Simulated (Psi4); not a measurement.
**PF3 (phosphorus trifluoride) at r2SCAN/6-311+G(d,p)**

Aim: the energy change on altering one bond length of PF3 (phosphorus trifluoride) at r2SCAN/6-311+G**, from 2 runs. 

The calculation is run with Psi4 1.11.

4 further runs of the same task are left out: 3 that didn't finish, 1 set aside as unsound or not needed.

**Experimental background.**

NIST CCCBDB quotes, for the gas: dipole moment 1.03 D.

The results are compared with them further down.

## (1) The molecule

PF3: 4 atoms, total charge 0, spin state singlet. SMILES: `FP(F)F`. Geometry: relaxed at PBE0-D4/def2-TZVP.

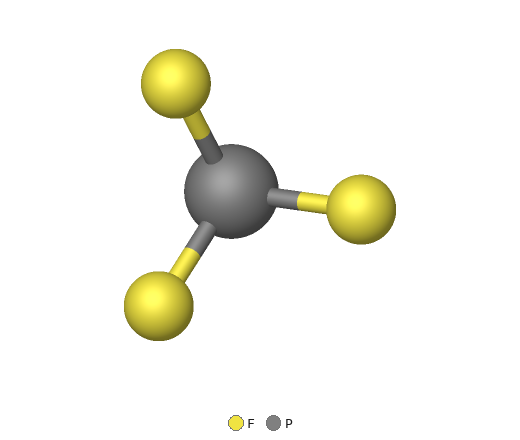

The structure, seen from a chosen angle (fluorine yellow, phosphorus grey).

## (2) The energy at r2SCAN/6-311+G(d,p)

Input file job.inp:

```
memory 1.6 GB

molecule {
  0 1
  F      0.834400    -0.663200     0.874500
  P     -0.297500     0.314600     0.392300
  F     -1.061900    -0.696500    -0.536900
  F      0.525000     1.045200    -0.730000
  units angstrom
  symmetry c1
  no_reorient
  no_com
}

set basis 6-311+G**
set reference rks
set puream true
set e_convergence 1e-09
set d_convergence 1e-08
set scf_type pk
set dft_radial_points 99
set dft_spherical_points 590

result, w = energy('r2scan', return_wfn=True)
oeprop(w, 'MULLIKEN_CHARGES', 'QUADRUPOLE', 'MAYER_INDICES')
```

The run is started by

```console
$ psi4 -i job.inp -o job.out -n 1
```

job.out, cut to the lines that bear on the results:

```text
[...]
  Running in c1 symmetry.
[...]
  Nuclear repulsion =  190.762092500676346
[...]
  Multiplicity = 1
[...]
  Nalpha       = 21
  Nbeta        = 21
[...]
    Number of basis functions: 96
[...]
   @RKS iter   1:  -640.81119234520713   -1.04717e-01   6.89141e-03 ADIIS/DIIS
[...]
   @RKS iter  10:  -640.91943962772052   -5.68434e-13   2.20272e-09 DIIS
[...]
    Orbital Energies [Eh]
    ---------------------
    Doubly Occupied:
       1A    -76.917631     2A    -24.535795     3A    -24.535788
       4A    -24.535770     5A     -6.625241     6A     -4.770928
       7A     -4.770927     8A     -4.762813     9A     -1.260092
      10A     -1.207752    11A     -1.207729    12A     -0.648725
      13A     -0.539019    14A     -0.539011    15A     -0.502749
      16A     -0.462018    17A     -0.462010    18A     -0.422706
      19A     -0.422695    20A     -0.408712    21A     -0.306235
[...]
  @RKS Final Energy:  -640.91943962772052
   => Energetics <=
    Nuclear Repulsion Energy =            190.7620925006763457
    One-Electron Energy =               -1268.6974123635054639
    Two-Electron Energy =                 491.6377155594957458
    DFT Exchange-Correlation Energy =     -54.6218353243871562
    Empirical Dispersion Energy =           0.0000000000000000
    VV10 Nonlocal Energy =                  0.0000000000000000
    Total Energy =                       -640.9194396277205215
[...]
 Multipole Moments:
 ------------------------------------------------------------------------------------
     Multipole            Electronic (a.u.)      Nuclear  (a.u.)        Total (a.u.)
 ------------------------------------------------------------------------------------
 L = 1.  Multiply by 2.5417464519 to convert [e a0] to [Debye]
 Dipole X            :          3.1322168           -3.3731611           -0.2409443
 Dipole Y            :         -3.3138088            3.5687478            0.2549390
 Dipole Z            :         -4.1283748            4.4463366            0.3179618
 Magnitude           :                                                    0.4734425
 L = 2.  Multiply by 1.3450342976 to convert [e a0^2] to [Debye ang]
 Quadrupole XX       :        -93.1854075           72.2173351          -20.9680725
 Quadrupole XY       :        -18.8487726           18.6081794           -0.2405933
[...]
  Mulliken Charges: (a.u.)
   Center  Symbol    Alpha    Beta     Spin     Total
       1     F     4.59459  4.59459  0.00000 -0.18919
       2     P     7.21618  7.21618  0.00000  0.56764
       3     F     4.59462  4.59462  0.00000 -0.18925
       4     F     4.59460  4.59460  0.00000 -0.18920
   Total alpha = 21.00000, Total beta = 21.00000, Total charge =  0.00000
  Mayer Bond Indices:
[...]
```

Run time: 28 s. Hardware: 1 thread of Intel Xeon Platinum 8259CL at 2.50GHz (Skylake/Cascade Lake), shared host; peak memory 0.77 GiB.

## (3) The distorted shape: energy and gradient at r2SCAN/6-311+G(d,p)

Input file f3p.dat:

```
memory 1.6 GB

molecule molecule1 {
  0 1
  F      0.79959604    -1.94361922     2.71304200
  P     -1.33938496    -0.09584502     1.80181607
  F     -2.78389161    -2.00654710     0.04588255
  F      0.99210622     1.97514175    -1.37950007
  units au
  symmetry c1
}

set basis 6-311+G**
set puream true
set e_convergence 1e-09
set d_convergence 1e-08
set scf_type pk
set dft_radial_points 99
set dft_spherical_points 590

e, wfn = gradient('r2scan', return_wfn=True)
```

The run is started by

```console
$ psi4 f3p.dat f3p.out -n 1
```

f3p.out, cut to the lines that bear on the results:

```text
[...]
  Running in c1 symmetry.
[...]
  Nuclear repulsion =  167.921158510690418
[...]
  Multiplicity = 1
[...]
  Nalpha       = 21
  Nbeta        = 21
[...]
    Number of basis functions: 96
[...]
   @RKS iter   1:  -640.59897263764810   -2.93922e-01   8.40824e-03 DIIS/ADIIS
[...]
   @RKS iter  13:  -640.82974762082893   -3.40606e-10   3.79454e-09 DIIS
[...]
  @RKS Final Energy:  -640.82974762082893
   => Energetics <=
    Nuclear Repulsion Energy =            167.9211585106904181
    One-Electron Energy =               -1223.0266266866965452
    Two-Electron Energy =                 468.6918459376405508
    DFT Exchange-Correlation Energy =     -54.4161253824633775
    Empirical Dispersion Energy =           0.0000000000000000
    VV10 Nonlocal Energy =                  0.0000000000000000
    Total Energy =                       -640.8297476208289254
[...]
 Multipole Moments:
 ------------------------------------------------------------------------------------
     Multipole            Electronic (a.u.)      Nuclear  (a.u.)        Total (a.u.)
 ------------------------------------------------------------------------------------
 L = 1.  Multiply by 2.5417464519 to convert [e a0] to [Debye]
 Dipole X            :         -0.8543211           -0.2136875           -1.0680086
 Dipole Y            :         -0.6672697            0.1191671           -0.5481026
 Dipole Z            :          1.1637684            0.2843096            1.4480780
 Magnitude           :                                                    1.8809542
[...]
  -Total Gradient:
     Atom            X                  Y                   Z
    ------   -----------------  -----------------  -----------------
       1       -0.004164332435    -0.000049606901    -0.001548036155
       2       -0.033924536722    -0.032721541705     0.046408831890
       3        0.002655661831     0.000041011531     0.003517035480
       4        0.035490268080     0.032762593973    -0.048455775578
[...]
```

Run time: 43 s. Hardware: 1 thread of Intel Xeon Platinum 8259CL at 2.50GHz (Skylake/Cascade Lake), shared host; peak memory 0.76 GiB.

## (4) Summary of results

At r2SCAN/6-311+G**:

```
                                                         quantity          value
                                        first shape: total energy  -640.91944 Eh
                                       first shape: dipole moment         1.20 D
                                         first shape: HOMO energy       -8.33 eV
                                         first shape: LUMO energy       -1.13 eV
                                       first shape: HOMO–LUMO gap        7.20 eV
                                    distorted shape: total energy  -640.82975 Eh
                                   distorted shape: dipole moment         4.78 D
                                     distorted shape: HOMO energy       -7.94 eV
                                     distorted shape: LUMO energy       -4.84 eV
                                   distorted shape: HOMO–LUMO gap        3.09 eV
                        distorted shape: largest force on an atom     3.518 eV/Å
energy change with the P2–F4 bond stretched from 1.572 to 2.357 Å       2.441 eV
```

In words: With the P2–F4 bond stretched from 1.572 to 2.357 Å the energy rises by 2.44 eV (235 kJ/mol). The first shape isn't relaxed at this level, so the change isn't measured from a minimum. A restricted reference can't describe the breaking bond well at this length. Mulliken charges (first shape) run from -0.19 on F3 to +0.57 on P2; in a basis this large or diffuse they mean little. Experiment gives 1.03 D for the dipole moment (NIST CCCBDB), so the computed value is 0.17 D (17 %) too high.
